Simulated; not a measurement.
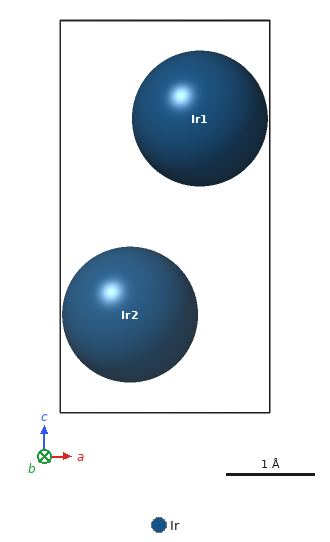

*The structure as given in the input (spheres-only view of the cell of the calculation, along the b axis; atoms are numbered from 1 in the order of the input). An atom can appear more than once, as a periodic image.*

**Single-point calculation, with input and output: Ir**

The run: single-point calculation of Ir (P6₃/mmc, 2 atoms in the cell). Method and program: DFT PBEsol, scalar-relativistic, plane waves, PAW, no spin polarisation.

The structure derives from a Materials Project entry. Figures and captions count atoms from 1; the log counts them from 0 in places.

### The input
```yaml
crystal:
  lattice:
    - [2.7513778946, 0.0, 0.0]
    - [-1.3756889473, 2.3827631521, 0.0]
    - [0.0, 0.0, 4.46229]
  atoms:
    - { symbol: Ir, position: [0.66666667, 0.33333333, 0.75] }
    - { symbol: Ir, position: [0.33333333, 0.66666667, 0.25] }
basis:
  ecutwfc: 420
kpoints:
  mp_grid: { grid: [6, 6, 4] }
hamiltonian:
  xc: pbesol
scf:
  occupations: { method: gaussian, width: 0.1 }
output:
  forces: true
  stress: true
  eigenvalues: true
```

Command:
```bash
dft run input.yaml --threads 1 --pin off --max-ram 2560MiB --backend cpu --events-out ev --progress --plain --runs-dir out
```

### The program's output
```
Engine: dft, x86_64-unknown-linux-gnu
Pseudopotentials: kind: paw
Pseudopotential: Ir, paw, valence charge 17, recommended cutoff 420 eV (normal), Ir.paw
Functional definition: PBEsol
  exchange = pbesol_x
  correlation = pbesol_c
Crystal: 2 atoms, lattice volume = 29.254 Å³
Basis set: ecut = 420 eV, 573 PW (Γ), exchange–correlation on 40×40×60 points (8 copies of the dense FFT grid, shifted against one another)
Bands: 21, of which v1, the nominal top of the filled ones, is band 17 counted from 1 (16 counted from 0)
Symmetry: 24 space group operations
Space group: P63/mmc (ITA 194), of the structure as read, at distance tolerance 3.1e-5 Å
k-points: 21 of 144
Non-local potential: Ir, projectors of the file, l = 0: 3, l = 1: 2, l = 2: 2, l = 3: 1
PAW form: soft (Blöchl's): semilocal exchange-correlation on the pseudo side does not see the compensation charge
PAW frozen core: Ir, regenerated for the run's functional, and the local potential with it (the file was generated under x = pbe(κ = 0.804, μ = 0.2195149727645171), c = pbe(β = 0.06672455060314922))
PAW one-centre angular grid: Ir, 590 points (default); XC on 64 Gauss nodes
Initial density: superposition of atomic densities (neutral atoms: chi_scale 0, normalization atom), corrected by the library's trained network
Initial wavefunctions: pseudopotential atomic-orbital guess
Functional: x = pbesol(κ = 0.804, μ = 0.12345679012345678), c = pbesol(β = 0.046)
SCF iter   1: F=—  HF=-23597.860565 eV  |F-HF|=—  |Δ(HF+E_count)|=         —  Δρ=1.40e-2  dr2=2.79e-2  ethr=1.77e-3  ⟨swp⟩=4.5  Hψ=1668  notcnv=0
preconditioner: auto → none  [insulator: Δε(μ)=0.126 eV  Ē_g=7.785 eV  σ=0.100 eV  W_gap=0.50  n_scr=8 (ndim 8)  ℏωp=29.1 eV  f_vac=0.000  D(μ)=1.92/eV (n_scr^D=22)  ε∞_Penn≈15.0]
SCF iter   2: F=—  HF=-23597.855137 eV  |F-HF|=—  |Δ(HF+E_count)|=   5.43e-3  Δρ=5.65e-3  dr2=2.24e-3  ethr=8.19e-5  ⟨swp⟩=2.5  Hψ=796  notcnv=0
SCF iter   3: F=—  HF=-23597.855401 eV  |F-HF|=—  |Δ(HF+E_count)|=   2.65e-4  Δρ=1.56e-3  dr2=1.57e-4  ethr=6.60e-6  ⟨swp⟩=1.0  Hψ=436  notcnv=0
SCF iter   4: F=—  HF=-23597.855464 eV  |F-HF|=—  |Δ(HF+E_count)|=   6.25e-5  Δρ=1.09e-4  dr2=1.14e-6  ethr=4.62e-7  ⟨swp⟩=2.0  Hψ=580  notcnv=0
SCF iter   5: F=—  HF=-23597.855484 eV  |F-HF|=—  |Δ(HF+E_count)|=   2.03e-5  Δρ=2.81e-5  dr2=5.74e-8  ethr=3.35e-9  ⟨swp⟩=2.4  Hψ=712  notcnv=0
SCF iter   6: F=-23597.855484 eV  HF=-23597.855484 eV  |F-HF|=3.64e-11  |Δ(HF+E_count)|=   2.19e-8  Δρ=1.49e-6  dr2=2.20e-10  ethr=1.69e-10  ⟨swp⟩=2.7  Hψ=1453  notcnv=0
SCF 1 converged in 6 iterations: F = -23597.855484 eV  dr2 = 2.20e-10
  greatest PAW one-centre occupation: 1.000 electrons in one spin orbital (limit 2), on the Ir atom at site 1 (counted from 0), in its partial waves of l = 0
```

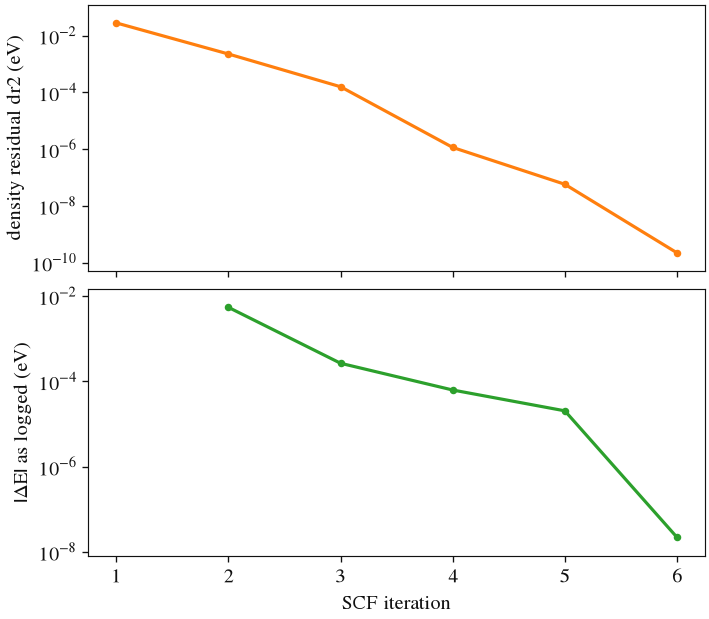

*Convergence of the self-consistent field: density residual dr2 and size of the energy change against the SCF iteration.*

The residual falls at every step.

```
SCF converged after 6 iterations
Free energy (F): -23597.855484 eV
Harris-Foulkes:  -23597.855484 eV  (|F-HF|=3.64e-11)
Internal energy: -23597.845292 eV  (E = F + TS)
E sigma→0 (E₀):  -23597.850388 eV
Entropy (-TS):   -0.010192 eV (-5.096 meV/atom)
Fermi energy:    24.513909 eV
--- Per-component energies (eV) ---
  E_band       = -201.620677
  E_kinetic    = 1243.586295
  E_local      = -2209.499106  (includes V_loc(G=0)·N_el)
  E_nonlocal   = 151.352861
  E_hartree    = 839.720055
  E_xc         = -531.883240
  E_vxc        = -597.912952  (∫ρ·V_xc dr)
  E_paw        = -18177.127853  (= ΣΔE_a)
  E_vpaw       = -468.588018  (= ΣTr[D̂ρ^β])
  E_aug_tail   = 0.000106  (compensation charges beyond the density's cutoff)
  E_ewald      = -4914.524980
  E_core_change = 0.530570  (= ΣΔE_core)
  E_smearing   = -0.010192  (= −TS)
  E_closure    = 0.000000  (closes the sum)
  Σ components = -23597.855484   (vs F -23597.855484, Δ=0.00e0)
--- Forces (eV/Å), atoms counted from 1 ---
  atom   1  Ir     0.00000000    -0.00000000     0.00000000
  atom   2  Ir     0.00000000     0.00000000     0.00000000
  max |Σ_I F_I| component: 2.78e-17 eV/Å
--- Stress (GPa, compression-positive) ---
      -10.479041       0.000000       0.000000
        0.000000     -10.479041       0.000000
        0.000000       0.000000     -16.831807
  P = ⅓ Tr σ = -12.5966 GPa (-125.966 kbar)
--- Band table (eV; the first three rows and the last of 21) ---
  k-point 0: bands = ["-68.2009", "-68.1426", "-25.4389", "-24.7640", "-24.7640", "-24.7241", "-24.6600", "-24.6600", "13.7593", "16.8306", "20.9119", "21.0502", "21.0502", "21.6798", "21.6798", "22.4018", "22.4018", "23.8855", "24.9473", "24.9473", "31.4334"]
  k-point 1: bands = ["-68.1924", "-68.1512", "-25.3376", "-24.8323", "-24.7489", "-24.7489", "-24.6753", "-24.6753", "14.4245", "16.8036", "20.6314", "20.8577", "20.8577", "21.3729", "21.3729", "21.9934", "23.1027", "23.1027", "24.8755", "24.8755", "34.3811"]
  k-point 2: bands = ["-68.1718", "-68.1718", "-25.0885", "-25.0885", "-24.7122", "-24.7122", "-24.7122", "-24.7122", "15.9696", "15.9696", "20.4240", "20.4240", "20.9259", "20.9259", "20.9259", "20.9259", "24.2382", "24.2382", "24.2382", "24.2382", "37.8188"]
  k-point 20: bands = ["-68.1311", "-68.1311", "-25.2508", "-25.2508", "-25.0778", "-25.0778", "-24.8335", "-24.8335", "18.6105", "18.6105", "19.4582", "19.4582", "20.7192", "20.7192", "22.4105", "22.4105", "24.9813", "24.9813", "31.6236", "31.6236", "32.1865"]
```

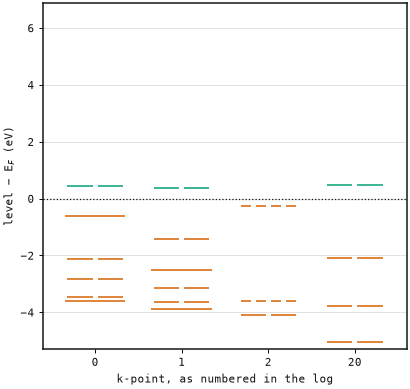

*Kohn–Sham levels near the Fermi level (dotted) at the few k-points that the log prints; levels within 0.02 eV of each other stand side by side.*

The system is metallic on the full mesh.

### Summary

```tsv
quantity	value
outcome	converged
space group (tolerance 0.01 Å)	P6₃/mmc (194)
electrons treated	34
free energy	−23597.8555 eV
Fermi energy	24.514 eV
gap on the k-point mesh	none (metallic)
pressure	−12.60 GPa
largest force (length of the vector)	under 0.001 eV/Å
hardware	1 thread of Intel Xeon (Sapphire Rapids), 32 GiB of memory available, shared host
wall time	0.6 s
peak memory	0.33 GiB
```

Spin–orbit coupling is left out, which matters for Ir. The cell is under a tension of 12.6 GPa at this level, so it is not at its equilibrium volume.
